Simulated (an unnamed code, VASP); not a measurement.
**AgBr in two plane-wave programs**

Wanted: the spread between two codes on one cell, functional and k mesh. The cell comes out of the VASP series on this material, whose earlier steps may have relaxed, scaled or displaced it; both programs get it as it stands.

Main program and level: unnamed code; plane waves, with VASP 6.6.1 beside it; relaxation of cell and atoms at PBEsol.

### 1. Set-up

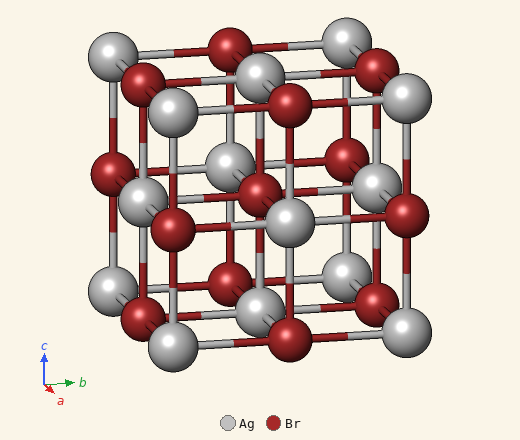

The starting structure, seen slightly off an axis (silver light grey, bromine red). This picture shows the conventional cell, with its axes. Some periodic images of atoms are drawn too.

### 2. The unnamed code: relaxation of cell and atoms, PBEsol

The unnamed code runs on its default PAW (the set named soft_2) files.

The relaxed volume is the usual yardstick between codes: its relative difference is about their pressure difference at one cell divided by the bulk modulus.

Contents of input.yaml:

```yaml
crystal:
  lattice:
    - [0.0, 2.8340854817, 2.8340854817]
    - [2.8340854817, 0.0, 2.8340854817]
    - [2.8340854817, 2.8340854817, 0.0]
  atoms:
    - { symbol: Ag, position: [0.0, 0.0, 0.0] }
    - { symbol: Br, position: [0.5, 0.5, 0.5] }
hamiltonian:
  xc: pbesol
  pseudopotentials: { kind: paw }
kpoints:
  mp_grid: { grid: [10, 10, 10] }
scf:
  occupations: { method: gaussian, width: 0.05 }
relax:
  f_tol: 0.01
  max_steps: 60
  cell: { stress_tol: 0.05 }
output:
  forces: true
  stress: true
```

Command:

```sh
> dft run input.yaml --threads 4 --pin off --max-ram 9216MiB --backend cpu --events-out ev --progress --plain --runs-dir out
```

Numbers of over 12 decimals in the logs are rounded to 6 here.

Output:

```text
Engine: dft, aarch64-unknown-linux-gnu
Pseudopotentials: kind: paw
Pseudopotential: Ag, paw, valence charge 19, recommended cutoff 420 eV (normal), Ag.paw
Pseudopotential: Br, paw, valence charge 7, recommended cutoff 420 eV (normal), Br.paw
Functional definition: PBEsol
  exchange = pbesol_x
  correlation = pbesol_c
Crystal: 2 atoms, lattice volume = 45.527 Å³
Basis set: ecut = 420 eV, 893 PW (Γ), exchange–correlation on 54×54×54 points (8 copies of the dense FFT grid, shifted against one another)
Bands: 17, of which v1, the nominal top of the filled ones, is band 13 counted from 1 (12 counted from 0)
Symmetry: 48 space group operations
Space group: Fm-3m (ITA 225), of the structure as read, at distance tolerance 3.6e-5 Å
k-points: 47 of 1000
Non-local potential: Ag, projectors of the file, l = 0: 3, l = 1: 2, l = 2: 2, l = 3: 1
Non-local potential: Br, projectors of the file, l = 0: 2, l = 1: 2, l = 2: 2
PAW form: soft (Blöchl's): semilocal exchange-correlation on the pseudo side does not see the compensation charge
PAW frozen core: Ag, regenerated for the run's functional, and the local potential with it (the file was generated under x = pbe(κ = 0.804, μ = 0.219515), c = pbe(β = 0.066725))
PAW frozen core: Br, regenerated for the run's functional, and the local potential with it (the file was generated under x = pbe(κ = 0.804, μ = 0.219515), c = pbe(β = 0.066725))
PAW one-centre angular grid: Ag, 590 points (default); XC on 64 Gauss nodes
PAW one-centre angular grid: Br, 110 points (default); XC on 64 Gauss nodes
Initial density: superposition of atomic densities (neutral atoms: chi_scale 0, normalization atom), corrected by the library's trained network
Initial wavefunctions: pseudopotential atomic-orbital guess
Functional: x = pbesol(κ = 0.804, μ = 0.123457), c = pbesol(β = 0.046)
SCF iter   1: F=—  HF=-10259.254916 eV  |F-HF|=—  |Δ(HF+E_count)|=         —  Δρ=6.11e-3  dr2=1.69e-2  ethr=1.77e-3  ⟨swp⟩=5.2  Hψ=3877  notcnv=0
preconditioner: auto → none  [insulator: Δε(μ)=0.428 eV  Ē_g=10.628 eV  σ=0.050 eV  W_gap=1.00  n_scr=14 (ndim 8)  ℏωp=23.3 eV  f_vac=0.017  D(μ)=0.00/eV (n_scr^D=0)  ε∞_Penn≈5.8]
SCF iter   2: F=—  HF=-10259.251722 eV  |F-HF|=—  |Δ(HF+E_count)|=   3.19e-3  Δρ=2.43e-3  dr2=1.89e-3  ethr=6.51e-5  ⟨swp⟩=2.7  Hψ=1902  notcnv=0
SCF iter   3: F=—  HF=-10259.251244 eV  |F-HF|=—  |Δ(HF+E_count)|=   4.78e-4  Δρ=8.47e-4  dr2=2.33e-4  ethr=7.27e-6  ⟨swp⟩=2.2  Hψ=1341  notcnv=0
SCF iter   4: F=—  HF=-10259.251208 eV  |F-HF|=—  |Δ(HF+E_count)|=   3.55e-5  Δρ=3.42e-4  dr2=2.71e-5  ethr=8.95e-7  ⟨swp⟩=2.2  Hψ=1068  notcnv=0
SCF iter   5: F=—  HF=-10259.251234 eV  |F-HF|=—  |Δ(HF+E_count)|=   2.52e-5  Δρ=3.90e-5  dr2=3.50e-7  ethr=1.04e-7  ⟨swp⟩=1.9  Hψ=963  notcnv=0
SCF iter   6: F=-10259.251234 eV  HF=-10259.251234 eV  |F-HF|=3.64e-11  |Δ(HF+E_count)|=   1.40e-7  Δρ=2.86e-6  dr2=2.90e-9  ethr=3.85e-10  ⟨swp⟩=5.0  Hψ=2985  notcnv=0
SCF 1 converged in 6 iterations: F = -10259.251234 eV  dr2 = 2.90e-9
  greatest PAW one-centre occupation: 1.001 electrons in one spin orbital (limit 2), on the Ag atom at site 0 (counted from 0), in its partial waves of l = 0
relax step   1: F+E_penalty+E_count = -10259.25123381 eV  Δ(F+E_penalty+E_count) = +0.000e0 eV  max|allowed force component| = 1.709e-30 eV/Å  Δτ_max = 0.0000 Å  P = +0.166 GPa  Ω = 45.527 Å³  (6 SCF iters, dr2 threshold 1.00e-7 eV, accepted)
[...]
relax step   2: F+E_penalty+E_count = -10259.25126110 eV  Δ(F+E_penalty+E_count) = -2.729e-5 eV  max|allowed force component| = 6.574e-31 eV/Å  Δτ_max = 0.0000 Å  P = -0.062 GPa  Ω = 45.725 Å³  energy of the carried Pulay correction = -3.644e-5 eV  (4 SCF iters, dr2 threshold 6.88e-8 eV, accepted)
[...]
relax step   3: F+E_penalty+E_count = -10259.25128151 eV  Δ(F+E_penalty+E_count) = -2.041e-5 eV  max|allowed force component| = 4.766e-30 eV/Å  Δτ_max = 0.0000 Å  P = -0.000 GPa  Ω = 45.671 Å³  energy of the carried Pulay correction = -2.655e-5 eV  (3 SCF iters, dr2 threshold 9.49e-9 eV, accepted)
[...]
relax step   4: F+E_penalty+E_count = -10259.25131235 eV  Δ(F+E_penalty+E_count) = -3.085e-5 eV  max|allowed force component| = 1.972e-31 eV/Å  Δτ_max = 0.0000 Å  P = -0.001 GPa  Ω = 45.671 Å³  stress off target by 1.24e-3 GPa  SCF on the basis re-selected at this cell (its energy is not comparable with the rows above)  (4 SCF iters)
basis re-selected at this cell: Δ(F+E_penalty+E_count) = -3.085e-5 eV, ΔP = -0.001 GPa vs the last step (what re-selecting the basis moved, of the pressure what is left beyond the Pulay correction that the steps carried, after the strain that the cell walked since its last selection, with what the two solves' SCF thresholds leave and, on support functions, any second-order correction that the steps lacked; it is no m [...]
SCF converged after 4 iterations
Free energy (F): -10259.251312 eV
Harris-Foulkes:  -10259.251312 eV  (|F-HF|=5.46e-12)
Internal energy: -10259.251312 eV  (E = F + TS)
E sigma→0 (E₀):  -10259.251312 eV
Fermi energy:    8.933817 eV
--- Per-component energies (eV) ---
  E_band       = -353.369246
  E_kinetic    = 661.507983
  E_local      = -3273.553004  (includes V_loc(G=0)·N_el)
  E_nonlocal   = 156.713737
  E_hartree    = 1432.841801
  E_xc         = -443.302473
  E_vxc        = -335.757508  (∫ρ·V_xc dr)
  E_paw        = -6040.833921  (= ΣΔE_a)
  E_vpaw       = -427.964438  (= ΣTr[D̂ρ^β])
  E_aug_tail   = 0.000306  (compensation charges beyond the density's cutoff)
  E_ewald      = -2753.040751
  E_core_change = 0.415009  (= ΣΔE_core)
  E_smearing   = -0.000000  (= −TS)
  E_closure    = 0.000000  (closes the sum)
  Σ components = -10259.251312   (vs F -10259.251312, Δ=0.00e0)
--- Forces (eV/Å), atoms counted from 1 ---
  atom   1  Ag     0.00000000     0.00000000     0.00000000
  atom   2  Br     0.00000000    -0.00000000     0.00000000
  max |Σ_I F_I| component: 1.51e-30 eV/Å
--- Stress (GPa, compression-positive) ---
       -0.001236      -0.000000      -0.000000
       -0.000000      -0.001236       0.000000
       -0.000000      -0.000000      -0.001236
  P = ⅓ Tr σ = -0.0012 GPa (-0.012 kbar)
--- Relaxed structure (3 steps of the walk, 3 accepted, 1 SCFs on fresh bases) ---
  F+E_penalty+E_count = -10259.25131235 eV   max|allowed force component| = 1.972e-31 eV/Å   (the final SCF, on the basis selected at the relaxed cell)
  cell:  # Å, volume = 45.6714 Å³
    - [0, 2.837078, 2.837078]
    - [2.837078, 0, 2.837078]
    - [2.837078, 2.837078, 0]
  atoms:
    - { symbol: Ag, position: [0, 0, 0] }
    - { symbol: Br, position: [0.5, 0.5, 0.5] }
```

Elapsed: 1.6 s, on 4 threads of Arm Neoverse V2, shared host; peak memory 0.34 GiB.

### 3. VASP: relaxation of cell and atoms, PBEsol

The same cell, functional, mesh and smearing now go to VASP, with its own data sets and cutoff.

Lines of VASP's logs that name or quote its potential files are left out.

Contents of INCAR:

```
SYSTEM = AgBr
PREC = Accurate
ENCUT = 400
EDIFF = 1E-07
NELM = 100
ISMEAR = 0
SIGMA = 0.05
LREAL = .FALSE.
ALGO = Normal
GGA = PS
NBANDS = 15
LASPH = .TRUE.
LORBIT = 11
LWAVE = .FALSE.
LCHARG = .FALSE.
KPAR = 12
IBRION = 2
NSW = 50
ISIF = 3
EDIFFG = -0.003
```

Contents of POSCAR:

```
AgBr
1.0
    0.0000000000      2.8340854817      2.8340854817
    2.8340854817      0.0000000000      2.8340854817
    2.8340854817      2.8340854817      0.0000000000
Ag Br
1 1
Direct
    0.0000000000      0.0000000000      0.0000000000
    0.5000000000      0.5000000000      0.5000000000
```

Contents of KPOINTS:

```
Automatic mesh
0
Gamma
10 10 10
0 0 0
```

The projector-augmented-wave data sets are Ag and Br (PBE family, release 64).

Command:

```sh
> mpirun -np 12 vasp_std
```

Output:

```text
[banner, memory and clock lines left out]
running   12 mpi-ranks, on    1 nodes
 distrk:  each k-point on    1 cores,   12 groups
 distr:  one band on    1 cores,    1 groups

 POSCAR found type information on POSCAR AgBr
 POSCAR found :  2 types and       2 ions
|                                                                             |
|           W    W    AA    RRRRR   N    N  II  N    N   GGGG   !!!           |
|           W    W   A  A   R    R  NN   N  II  NN   N  G    G  !!!           |
|           W    W  A    A  R    R  N N  N  II  N N  N  G       !!!           |
|           W WW W  AAAAAA  RRRRR   N  N N  II  N  N N  G  GGG   !            |
|           WW  WW  A    A  R   R   N   NN  II  N   NN  G    G                |
|           W    W  A    A  R    R  N    N  II  N    N   GGGG   !!!           |
|                                                                             |
|     For optimal performance we recommend to set                             |
|       NCORE = 2 up to number-of-cores-per-socket                            |
|     NCORE specifies how many cores store one orbital (NPAR=cpu/NCORE).      |
|     This setting can greatly improve the performance of VASP for DFT.       |
|     The default, NCORE=1 might be grossly inefficient on modern             |
|     multi-core architectures or massively parallel machines. Do your        |
|     Unfortunately you need to use the default for GW and RPA                |
|     calculations (for HF NCORE is supported but not extensively tested      |
|     yet).                                                                   |
|                                                                             |

|                                                                             |
|               ----> ADVICE to this user running VASP <----                  |
|                                                                             |
|     You enforced a specific xc type in the INCAR file but a different       |
|     [... a line on the potential file left out ...]
|     I HOPE YOU KNOW WHAT YOU ARE DOING!                                     |
|                                                                             |

 LDA part: xc-table for (Slater+PW92), standard interpolation
 POSCAR, INCAR and KPOINTS ok, starting setup
 FFT: planning ... GRIDC
 FFT: planning ... GRID_SOFT
 FFT: planning ... GRID
 WAVECAR not read
 entering main loop
       N       E                     dE             d eps       ncg     rms          rms(c)
DAV:   1     0.799845679468E+02    0.79985E+02   -0.73867E+03  1522   0.860E+02
DAV:   2    -0.312702210908E+01   -0.83112E+02   -0.76801E+02  1739   0.198E+02
DAV:   3    -0.581384597503E+01   -0.26868E+01   -0.26810E+01  1676   0.375E+01
DAV:   4    -0.582702415036E+01   -0.13178E-01   -0.13178E-01  1753   0.288E+00
DAV:   5    -0.582714476341E+01   -0.12061E-03   -0.12061E-03  1725   0.265E-01    0.704E+00
DAV:   6    -0.570156833158E+01    0.12558E+00   -0.28682E-01  1627   0.759E+00    0.455E+00
DAV:   7    -0.569856265751E+01    0.30057E-02   -0.50318E-02  1557   0.154E+00    0.184E+00
DAV:   8    -0.569780166423E+01    0.76099E-03   -0.30679E-03  1725   0.591E-01    0.276E-01
DAV:   9    -0.569774800434E+01    0.53660E-04   -0.37531E-04  1767   0.237E-01    0.405E-02
DAV:  10    -0.569775289059E+01   -0.48863E-05   -0.18119E-05  1711   0.587E-02    0.180E-02
DAV:  11    -0.569775624652E+01   -0.33559E-05   -0.61534E-06  1753   0.203E-02    0.630E-03
DAV:  12    -0.569775593534E+01    0.31118E-06   -0.51752E-07  1676   0.729E-03    0.235E-03
DAV:  13    -0.569775593529E+01    0.44338E-10   -0.21649E-07  1506   0.314E-03
   1 F= -.56977559E+01 E0= -.56977559E+01  d E =-.569776E+01
 curvature:   0.00 expect dE= 0.000E+00 dE for cont linesearch  0.000E+00
 trial: gam= 0.00000 g(F)=  0.251E-62 g(S)=  0.169E-04 ort = 0.000E+00 (trialstep = 0.100E+01)
 search vector abs. value=  0.169E-04
 bond charge predicted
       N       E                     dE             d eps       ncg     rms          rms(c)
DAV:   1    -0.569798031623E+01   -0.22438E-03   -0.36202E-03  1431   0.620E-01    0.966E-02
DAV:   2    -0.569777698312E+01    0.20333E-03   -0.52078E-04  1452   0.281E-01    0.321E-02
DAV:   3    -0.569776349123E+01    0.13492E-04   -0.30873E-05  1585   0.400E-02    0.214E-02
DAV:   4    -0.569776291263E+01    0.57859E-06   -0.27966E-06  1648   0.125E-02    0.761E-03
DAV:   5    -0.569776335451E+01   -0.44187E-06   -0.49473E-07  1578   0.115E-02    0.158E-03
DAV:   6    -0.569776335266E+01    0.18433E-08   -0.16205E-07   913   0.551E-03
   2 F= -.56977634E+01 E0= -.56977634E+01  d E =-.741737E-05
 trial-energy change:   -0.000007  1 .order   -0.000007   -0.000017    0.000002
 step:   0.8900(harm=  0.8900)  dis= 0.00000  next Energy=    -5.697763 (dE=-0.750E-05)
 reached required accuracy - stopping structural energy minimisation
```

Parts of OUTCAR (step 3):

```text
ion  position               nearest neighbor table
   1  0.000  0.000  0.000-   2 2.83   2 2.83   2 2.83   2 2.83   2 2.83   2 2.83
   2  0.500  0.500  0.500-   1 2.83   1 2.83   1 2.83   1 2.83   1 2.83   1 2.83

  LATTYP: Found a face centered cubic cell.
 ALAT       =     5.6681709634

 Subroutine GETGRP returns: Found 48 space group operations
 (whereof 48 operations were pure point group operations)

The static configuration has the point symmetry O_h .

 Found     47 irreducible k-points:

   k-points           NKPTS =     47   k-points in BZ     NKDIM =     47   number of bands    NBANDS=     15

   dimension x,y,z NGX =    28 NGY =   28 NGZ =   28
   dimension x,y,z NGXF=    56 NGYF=   56 NGZF=   56

   ENCUT  =  400.0 eV  29.40 Ry    5.42 a.u.   6.54  6.54  6.54*2*pi/ulx,y,z

   NELECT =      18.0000    total number of electrons

 k-points in reciprocal lattice and weights: Automatic mesh
   0.00000000  0.00000000  0.00000000       0.001
   0.10000000  0.00000000  0.00000000       0.008
   0.20000000  0.00000000  0.00000000       0.008
   0.30000000  0.00000000  0.00000000       0.008
   0.40000000  0.00000000  0.00000000       0.008
   0.50000000  0.00000000  0.00000000       0.004
   0.10000000  0.10000000  0.00000000       0.006
   0.20000000  0.10000000  0.00000000       0.024
   0.30000000  0.10000000  0.00000000       0.024
[...]
-0.30000000  0.40000000  0.20000000       0.024
  -0.30000000  0.50000000  0.20000000       0.012

 average (electrostatic) potential at core
       1 -73.3336       2 -61.7193

 E-fermi :   4.2165

 k-point     1 :       0.0000    0.0000    0.0000
  band No.  band energies     occupation
    ...
      5       0.9905      2.00000
      6       0.9905      2.00000
      7       1.8977      2.00000
      8       1.8977      2.00000
      9       1.8977      2.00000
     10       4.4881      0.00000
     11      13.7907      0.00000
     12      13.7907      0.00000
     13      13.7907      0.00000
     14      14.7883      0.00000
    ...

 k-point     2 :       0.1000    0.0000    0.0000
  band No.  band energies     occupation
    ...
      5       1.0217      2.00000
      6       1.0217      2.00000
      7       1.5959      2.00000
      8       2.2579      2.00000
      9       2.2579      2.00000
     10       5.1168      0.00000
     11      12.7234      0.00000
     12      13.6031      0.00000
     13      13.6031      0.00000
     14      14.9975      0.00000
    ...

 k-point     3 :       0.2000    0.0000    0.0000
  band No.  band energies     occupation
    ...
      5       1.1057      2.00000
      6       1.1057      2.00000
      7       1.4837      2.00000
      8       2.8584      2.00000
      9       2.8584      2.00000
     10       6.2541      0.00000
     11      11.4745      0.00000
     12      12.6472      0.00000
     13      12.6472      0.00000
     14      15.0007      0.00000
    ...

  Total        0.0018863      0.0018863      0.0018863      0.0000000     -0.0000000     -0.0000000
  in kB        0.0664542      0.0664542      0.0664542      0.0000000     -0.0000000     -0.0000000
  external PRESSURE =       0.0664542 kB  Pullay stress =       0.0000000 kB

  energy-cutoff  :      400.00
  volume of cell :       45.48
      direct lattice vectors                 reciprocal lattice vectors
     0.000000000  2.833042127  2.833042127    -0.176488728  0.176488728  0.176488728
     2.833042127 -0.000000000  2.833042127     0.176488728 -0.176488728  0.176488728
     2.833042127  2.833042127  0.000000000     0.176488728  0.176488728 -0.176488728

 POSITION                                       TOTAL-FORCE (eV/Angst)
 -----------------------------------------------------------------------------------
      2.83304      2.83304      5.66608         0.000000      0.000000      0.000000
      2.83304      2.83304      2.83304        -0.000000     -0.000000     -0.000000
 -----------------------------------------------------------------------------------
    total drift:                                0.000000      0.000000      0.000000

  FREE ENERGIE OF THE ION-ELECTRON SYSTEM (eV)
  ---------------------------------------------------
  free  energy   TOTEN  =        -5.6977633527 eV

  energy  without entropy=       -5.6977633527  energy(sigma->0) =       -5.69776335

 reached required accuracy - stopping structural energy minimisation

 total charge
# of ion       s       p       d       tot
------------------------------------------
    1        0.241   0.171   9.338   9.750
    2        1.610   3.172   0.032   4.814
--------------------------------------------------
tot          1.851   3.343   9.370  14.564

[... 3 further parts left out ...]
```

### 4. Differences

Known differences besides the PAW data sets themselves: both relaxations stop at a tolerance, which leaves soft axes loose, and VASP keeps its plane-wave basis; the data sets hold 26 valence electrons in the unnamed code (default PAW (the set named soft_2) files) and 18 in VASP; the cutoff is 420 eV in the unnamed code and 400 eV in VASP; the unnamed code makes its cores anew for this functional, VASP keeps those of its PBE data sets; the unnamed code adds a Pulay correction to the stress that steers its cell, VASP none. Total energies have different zeros and are not compared.

Compared:

```
                                         quantity  unnamed  VASP  difference
                                      volume (Å³)   45.67  45.48     +0.43 %
edge a after relaxation, in the typed setting (Å)   4.012  4.006     +0.14 %
```

The walks stopped with 0.00 GPa left in the unnamed code and 0.01 GPa in VASP; each walk ends within a tolerance, so the volume difference is uncertain by about these residues over the bulk modulus, most in soft cells.

### 5. Outcome

| Quantity | Value |
| --- | --- |
| difference in volume (relaxation of cell and atoms, PBEsol) | 0.43 % |

In words: The difference in volume is 0.43 % (relaxation of cell and atoms, PBEsol), within the 1.2 % picked in this series as the mark of a large difference, as far as the stopping tolerances let one tell. How closely two codes agree says nothing of how well the functional describes the real material.

[Lines on the potential files, build, host, timing and source positions are cut from VASP's logs without a mark.]

[Logs are printed without paths, hosts, clocks, repeated set-up lines and the standing remarks that a program may print on its own settings, such as how far it seeks lower states.]

[Hosts, paths, dates, database ids (printed as entryN), source tags and the programs' standing remarks are cut or masked in the printed files.]
